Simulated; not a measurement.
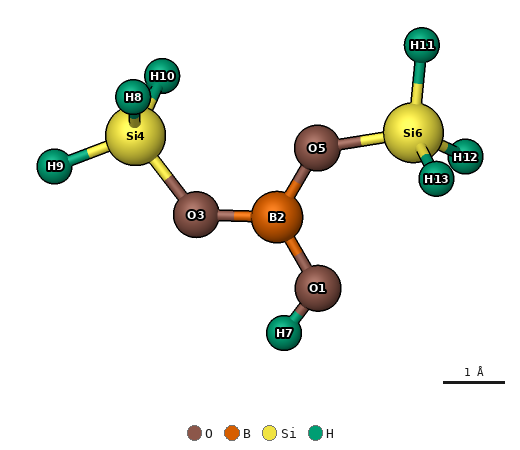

The structure as given in the input (ball-and-stick view, seen at a tilt; atoms are numbered from 1 in the order of the input). Bond lengths as drawn: B–O 1.36 to 1.37 Å, H–O 0.96 Å, H–Si 1.48 Å and O–Si 1.65 Å.

**Molecular dynamics, with input and output: BSi$_{2}$H$_{7}$O$_{3}$ (part 1 of 2)**

System: BSi$_{2}$H$_{7}$O$_{3}$, SMILES OB(O[SiH3])O[SiH3].
Method: UKS r2SCAN/def2-SVP.

The geometry comes from this level: PBE0-D4/def2-TZVP. Figures and captions count atoms from 1; the log counts them from 0 in places.

Input file:
```yaml
crystal:
  periodic: [false, false, false]
  atoms:
    - {symbol: O, position_ang: [-0.587332, 1.620453, 1.201200]}
    - {symbol: B, position_ang: [-0.449763, 0.615884, 0.288774]}
    - {symbol: O, position_ang: [-1.411002, 0.394746, -0.654850]}
    - {symbol: Si, position_ang: [-1.443072, -0.757246, -1.842024]}
    - {symbol: O, position_ang: [0.663642, -0.170336, 0.328259]}
    - {symbol: Si, position_ang: [1.973151, -0.139980, 1.337148]}
    - {symbol: H, position_ang: [-1.403866, 2.111168, 1.085888]}
    - {symbol: H, position_ang: [-0.288419, -0.593070, -2.759864]}
    - {symbol: H, position_ang: [-2.708352, -0.552274, -2.585690]}
    - {symbol: H, position_ang: [-1.423195, -2.117751, -1.249369]}
    - {symbol: H, position_ang: [2.869404, -1.231634, 0.889026]}
    - {symbol: H, position_ang: [1.552736, -0.377622, 2.740349]}
    - {symbol: H, position_ang: [2.676567, 1.162764, 1.236153]}
basis:
  gaussian: {orbitals: def2-SVP}
magnetization: {spin_polarized: true, initial_magnetization: 0}
hamiltonian: {xc: {name: r2SCAN}}
md: {timestep: 0.5 fs, n_steps: 30, ensemble: nve, temperature: 1500, initial_velocities: maxwell_boltzmann, seed: 262}
```

Hardware: 4 threads of Arm Neoverse V2, 23 GiB of memory available, shared host.

Launched with:
```bash
dft run in.yaml --threads 4 --pin off --events-out ev --progress --plain --max-ram 11315MiB
```

The program's output:
```
Functional definition: r2SCAN
  name "r2SCAN"
  cite "Furness, Kaplan, Ning, Perdew & Sun, J. Phys. Chem. Lett. 11, 8208 (2020) doi:10.1021/acs.jpclett.0c02405"
  cite "Furness, Kaplan, Ning, Perdew & Sun, J. Phys. Chem. Lett. 11, 9248 (2020) doi:10.1021/acs.jpclett.0c03077"
  parent r2scan
  parameter k0 = 0.174
  parameter k1 = 0.065
  parameter a1 = 4.9479
  exchange = r2scan_x(k0 = k0, k1 = k1, a1 = a1)
  correlation = r2scan_c
1381 factors; their error is unknown
mean field evaluation 1: about -22668.1242 eV, gradient 5.3e1 eV
mean field evaluation 2: about -22649.3838 eV, gradient 8.8e1 eV
mean field evaluation 4: about -22677.4703 eV, gradient 5.2e0 eV
mean field evaluation 8: about -22677.5673 eV, gradient 3.0e-2 eV
mean field evaluation 16: about -22677.4850 eV, gradient 1.3e-5 eV
mean field -22677.48495332 eV, -833.3822006833 hartree, gradient 1.3e-5 eV, S^2 0.000000; 0 other end points of the search recorded, 0 dependent functions left out
the calculation of the forces begins
reference -22677.48496770 eV, -833.3822012117 hartree; 32, 32 occupied and 95, 95 virtual orbitals, 1381 factors
md step     0: t =     0.00 fs  T =  1500.0 K  F+E_penalty+E_count = -22677.48495332 eV  E_kin = 2.132790 eV  conserved = -22675.35216334 eV  (31 SCF iters)
these checks for a lower state are left out or cut short: starts, cluster_reference, orbital_swaps, neighbouring_geometries, increment
1381 factors; their error is unknown
mean field -22677.46197038 eV, -833.3813560758 hartree, gradient 2.4e-5 eV, S^2 0.000000; 0 other end points of the search recorded, 0 dependent functions left out
the calculation of the forces begins
reference -22677.46198485 eV, -833.3813566074 hartree; 32, 32 occupied and 95, 95 virtual orbitals, 1381 factors
md step     1: t =     0.50 fs  T =  1483.8 K  F+E_penalty+E_count = -22677.46197038 eV  E_kin = 2.109751 eV  conserved = -22675.35221947 eV  (32 SCF iters)
[... from here on the SCF iterations and repeated set-up lines of each step are left out, up to the last step ...]
md step     2: t =     1.00 fs  T =  1425.7 K  F+E_penalty+E_count = -22677.37848232 eV  E_kin = 2.027200 eV  conserved = -22675.35128218 eV  (31 SCF iters)
md step     3: t =     1.50 fs  T =  1336.2 K  F+E_penalty+E_count = -22677.24970283 eV  E_kin = 1.899823 eV  conserved = -22675.34987959 eV  (32 SCF iters)
md step     4: t =     2.00 fs  T =  1230.5 K  F+E_penalty+E_count = -22677.09807133 eV  E_kin = 1.749579 eV  conserved = -22675.34849202 eV  (33 SCF iters)
md step     5: t =     2.50 fs  T =  1124.2 K  F+E_penalty+E_count = -22676.94586830 eV  E_kin = 1.598461 eV  conserved = -22675.34740751 eV  (34 SCF iters)
md step     6: t =     3.00 fs  T =  1029.5 K  F+E_penalty+E_count = -22676.81056621 eV  E_kin = 1.463808 eV  conserved = -22675.34675830 eV  (32 SCF iters)
md step     7: t =     3.50 fs  T =   953.6 K  F+E_penalty+E_count = -22676.70253782 eV  E_kin = 1.355935 eV  conserved = -22675.34660321 eV  (32 SCF iters)
md step     8: t =     4.00 fs  T =   898.1 K  F+E_penalty+E_count = -22676.62400735 eV  E_kin = 1.277035 eV  conserved = -22675.34697199 eV  (33 SCF iters)
md step     9: t =     4.50 fs  T =   858.6 K  F+E_penalty+E_count = -22676.56865064 eV  E_kin = 1.220809 eV  conserved = -22675.34784117 eV  (34 SCF iters)
md step    10: t =     5.00 fs  T =   825.2 K  F+E_penalty+E_count = -22676.52230033 eV  E_kin = 1.173283 eV  conserved = -22675.34901687 eV  (35 SCF iters)
md step    11: t =     5.50 fs  T =   785.2 K  F+E_penalty+E_count = -22676.46648136 eV  E_kin = 1.116510 eV  conserved = -22675.34997179 eV  (34 SCF iters)
md step    12: t =     6.00 fs  T =   729.4 K  F+E_penalty+E_count = -22676.38693585 eV  E_kin = 1.037075 eV  conserved = -22675.34986118 eV  (34 SCF iters)
md step    13: t =     6.50 fs  T =   659.6 K  F+E_penalty+E_count = -22676.28607572 eV  E_kin = 0.937913 eV  conserved = -22675.34816309 eV  (34 SCF iters)
md step    14: t =     7.00 fs  T =   593.3 K  F+E_penalty+E_count = -22676.18936335 eV  E_kin = 0.843554 eV  conserved = -22675.34580911 eV  (34 SCF iters)
md step    15: t =     7.50 fs  T =   552.6 K  F+E_penalty+E_count = -22676.13069511 eV  E_kin = 0.785709 eV  conserved = -22675.34498614 eV  (34 SCF iters)
md step    16: t =     8.00 fs  T =   545.1 K  F+E_penalty+E_count = -22676.12164403 eV  E_kin = 0.775014 eV  conserved = -22675.34662986 eV  (34 SCF iters)
md step    17: t =     8.50 fs  T =   555.3 K  F+E_penalty+E_count = -22676.13869878 eV  E_kin = 0.789610 eV  conserved = -22675.34908860 eV  (34 SCF iters)
md step    18: t =     9.00 fs  T =   559.4 K  F+E_penalty+E_count = -22676.14577538 eV  E_kin = 0.795453 eV  conserved = -22675.35032204 eV  (33 SCF iters)
md step    19: t =     9.50 fs  T =   544.1 K  F+E_penalty+E_count = -22676.12355151 eV  E_kin = 0.773661 eV  conserved = -22675.34989006 eV  (35 SCF iters)
md step    20: t =    10.00 fs  T =   512.7 K  F+E_penalty+E_count = -22676.07746636 eV  E_kin = 0.728943 eV  conserved = -22675.34852382 eV  (35 SCF iters)
md step    21: t =    10.50 fs  T =   478.9 K  F+E_penalty+E_count = -22676.02801713 eV  E_kin = 0.680974 eV  conserved = -22675.34704343 eV  (35 SCF iters)
md step    22: t =    11.00 fs  T =   458.8 K  F+E_penalty+E_count = -22675.99829053 eV  E_kin = 0.652343 eV  conserved = -22675.34594786 eV  (34 SCF iters)
md step    23: t =    11.50 fs  T =   464.3 K  F+E_penalty+E_count = -22676.00571130 eV  E_kin = 0.660237 eV  conserved = -22675.34547401 eV  (34 SCF iters)
md step    24: t =    12.00 fs  T =   500.8 K  F+E_penalty+E_count = -22676.05785839 eV  E_kin = 0.712134 eV  conserved = -22675.34572406 eV  (34 SCF iters)
md step    25: t =    12.50 fs  T =   565.4 K  F+E_penalty+E_count = -22676.15068669 eV  E_kin = 0.803981 eV  conserved = -22675.34670584 eV  (34 SCF iters)
md step    26: t =    13.00 fs  T =   647.2 K  F+E_penalty+E_count = -22676.26854495 eV  E_kin = 0.920260 eV  conserved = -22675.34828497 eV  (34 SCF iters)
md step    27: t =    13.50 fs  T =   729.1 K  F+E_penalty+E_count = -22676.38669423 eV  E_kin = 1.036622 eV  conserved = -22675.35007226 eV  (34 SCF iters)
md step    28: t =    14.00 fs  T =   792.3 K  F+E_penalty+E_count = -22676.47790061 eV  E_kin = 1.126570 eV  conserved = -22675.35133101 eV  (33 SCF iters)
md step    29: t =    14.50 fs  T =   824.8 K  F+E_penalty+E_count = -22676.52398752 eV  E_kin = 1.172809 eV  conserved = -22675.35117832 eV  (34 SCF iters)
these checks for a lower state are left out or cut short: starts, cluster_reference, orbital_swaps, neighbouring_geometries, increment
1381 factors; their error is unknown
mean field -22676.52849545 eV, -833.3470515046 hartree, gradient 8.1e-6 eV, S^2 0.000000; 0 other end points of the search recorded, 0 dependent functions left out
the calculation of the forces begins
reference -22676.52850997 eV, -833.3470520385 hartree; 32, 32 occupied and 95, 95 virtual orbitals, 1381 factors
1381 factors; their error is unknown
mean field evaluation 256: about -22676.6111 eV, gradient 2.3e-1 eV
mean field -22676.52849545 eV, -833.3470515046 hartree, gradient 8.1e-6 eV, S^2 0.000000; 1 other end points of the search recorded, 0 dependent functions left out
the calculation of the forces begins
reference -22676.52850997 eV, -833.3470520385 hartree; 32, 32 occupied and 95, 95 virtual orbitals, 1381 factors
md step    30: t =    15.00 fs  T =   829.3 K  F+E_penalty+E_count = -22676.52849545 eV  E_kin = 1.179093 eV  conserved = -22675.34940229 eV  (32 SCF iters)
```

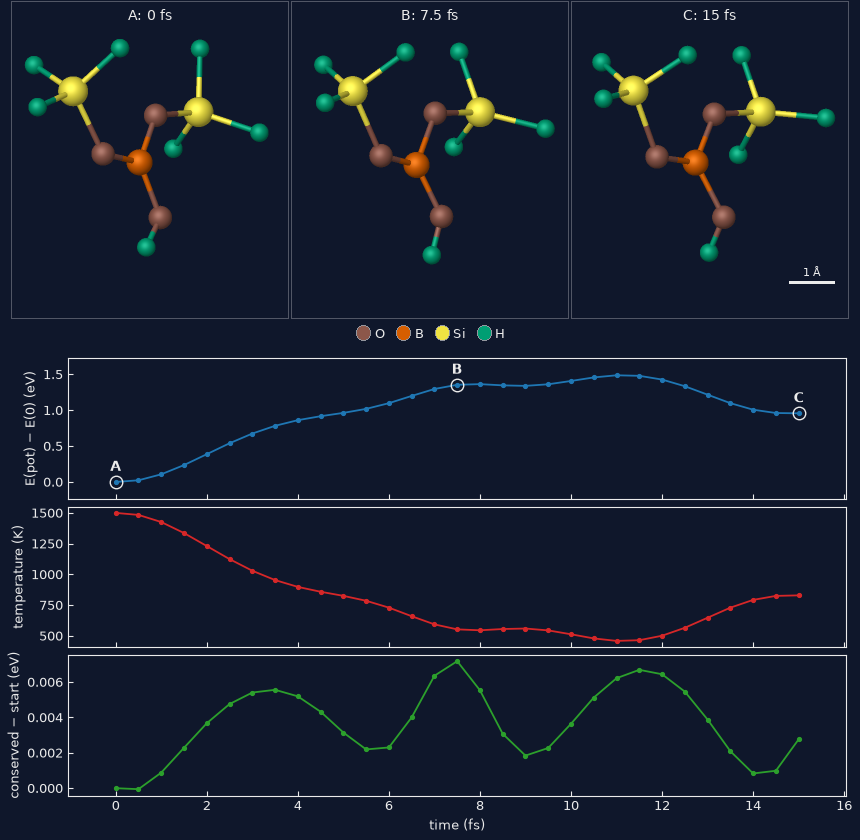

Frames of the molecular dynamics (ball-and-stick, seen at a tilt) above the curves, on which the letters mark them. The trajectory kept here has 31 frames over 15 fs. The temperature starts at 1500 K, ranges from 459 to 1500 K and averages 598 K over the second half. The potential energy ends 0.956 eV above its first value. The conserved quantity stays within 0.0072 eV. After an unweighted best fit of the last frame on the first, the root-mean-square displacement is 0.30 Å, and H7 has moved furthest (0.69 Å).

```
Total energy: -22676.52850997 eV, -833.3470520385 hartree
Atom 0 at    -0.554104     1.701035     1.123361 Å, force     2.403490    -1.533833    -2.481558 eV/Å
Atom 1 at    -0.509708     0.555213     0.320285 Å, force    -0.403081     1.283357    -0.153327 eV/Å
Atom 2 at    -1.539901     0.341838    -0.598750 Å, force     0.786218    -0.304743     0.538613 eV/Å
Atom 3 at    -1.444994    -0.750203    -1.898534 Å, force     0.935985     0.764667     0.684739 eV/Å
Atom 4 at     0.652190    -0.197887     0.312662 Å, force     0.346166     0.800167     0.315559 eV/Å
Atom 5 at     2.029886    -0.114166     1.365516 Å, force    -1.796424    -0.955480     0.434009 eV/Å
Atom 6 at    -1.093622     1.907606     1.830379 Å, force    -2.089786     0.419989     1.952644 eV/Å
Atom 7 at    -0.209578    -0.409427    -2.649165 Å, force     0.104771    -0.063121    -0.209313 eV/Å
Atom 8 at    -2.567580    -0.547872    -2.834116 Å, force    -0.386545    -0.155299     0.138861 eV/Å
Atom 9 at    -1.246119    -2.068090    -1.272394 Å, force    -0.327662    -0.515473    -0.200538 eV/Å
Atom 10 at     2.548580    -1.453643     1.158189 Å, force     0.680417    -0.513630    -0.310197 eV/Å
Atom 11 at     1.550832    -0.185661     2.783323 Å, force    -0.150469     0.293837    -0.056606 eV/Å
Atom 12 at     3.108297     0.891879     1.379034 Å, force    -0.103081     0.479563    -0.652885 eV/Å
Dipole moment:    -0.050795    -0.002352     0.173895 e Å
```

Trajectory as extended XYZ (Å, eV, eV/Å), 16 of the 31 frames kept, from step=0 to step=30:
```
13
Properties=species:S:1:pos:R:3:forces:R:3 step=0 time_fs=0.0 energy=-22677.48495 temperature=1500.0
O    -0.5873    1.6205    1.2012    0.2837  -0.1369   0.0748
B    -0.4498    0.6159    0.2888   -0.0779   0.1820   0.1268
O    -1.4110    0.3947   -0.6549   -0.1141   0.4870   0.4063
Si   -1.4431   -0.7572   -1.8420   -0.0029  -0.3911  -0.3970
O     0.6636   -0.1703    0.3283   -0.4446  -0.1249  -0.4605
Si    1.9732   -0.1400    1.3371    0.4444  -0.0004   0.3325
H    -1.4039    2.1112    1.0859   -0.2430   0.1203  -0.0610
H    -0.2884   -0.5931   -2.7599    0.0953   0.0012  -0.1036
H    -2.7084   -0.5523   -2.5857   -0.0993  -0.0071  -0.0817
H    -1.4232   -2.1178   -1.2494   -0.0072  -0.1369   0.0328
H     2.8694   -1.2316    0.8890    0.0977  -0.0816  -0.0102
H     1.5527   -0.3776    2.7403   -0.0165  -0.0248   0.1381
H     2.6766    1.1628    1.2362    0.0845   0.1131   0.0027
13
Properties=species:S:1:pos:R:3:forces:R:3 step=2 time_fs=1.0 energy=-22677.37848 temperature=1425.7
O    -0.5840    1.6192    1.1893   -1.2727   1.3973   0.7004
B    -0.4670    0.6197    0.2917    0.7313  -0.4598  -0.0492
O    -1.4150    0.3923   -0.6476   -0.4642   0.2759   0.0020
Si   -1.4449   -0.7570   -1.8460   -0.0895  -0.4921  -0.4093
O     0.6715   -0.1791    0.3294   -1.2140   0.5346  -0.5450
Si    1.9768   -0.1355    1.3365    0.2463   0.0541   0.5954
H    -1.4307    2.1572    1.1767    1.4996  -1.1543  -0.2458
H    -0.2730   -0.5729   -2.7518   -0.0356  -0.0415  -0.0285
H    -2.7157   -0.5250   -2.6393    0.3614  -0.1867   0.3129
H    -1.3788   -2.1287   -1.2143   -0.1591   0.2757  -0.2634
H     2.8047   -1.2680    0.9261    0.4667  -0.2869  -0.1961
H     1.5652   -0.3894    2.7368   -0.0887   0.0583   0.2349
H     2.7195    1.1539    1.2774    0.0184   0.0253  -0.1083
13
Properties=species:S:1:pos:R:3:forces:R:3 step=4 time_fs=2.0 energy=-22677.09807 temperature=1230.5
O    -0.5813    1.6188    1.1777   -2.1420   2.5487   1.5622
B    -0.4835    0.6232    0.2946    1.4343  -1.0338  -0.1969
O    -1.4192    0.3899   -0.6404   -0.8101   0.0653  -0.4054
Si   -1.4467   -0.7569   -1.8500   -0.0544  -0.5247  -0.3917
O     0.6787   -0.1876    0.3302   -1.8073   1.0670  -0.6161
Si    1.9806   -0.1310    1.3360    0.1553   0.0314   0.8215
H    -1.4437    2.1925    1.2650    2.5059  -1.9926  -0.6916
H    -0.2579   -0.5531   -2.7441   -0.1670  -0.0849   0.0436
H    -2.7197   -0.4996   -2.6900    0.6934  -0.3419   0.6435
H    -1.3359   -2.1371   -1.1817   -0.3105   0.5977  -0.5233
H     2.7445   -1.3070    0.9614    0.7214  -0.3912  -0.3212
H     1.5769   -0.4006    2.7354   -0.1497   0.1505   0.2938
H     2.7627    1.1453    1.3176   -0.0692  -0.0914  -0.2183
```

The run behind this (13 atoms in its input) took 2.3 min on 4 threads of Arm Neoverse V2. The machine was shared, and the program was a development build.
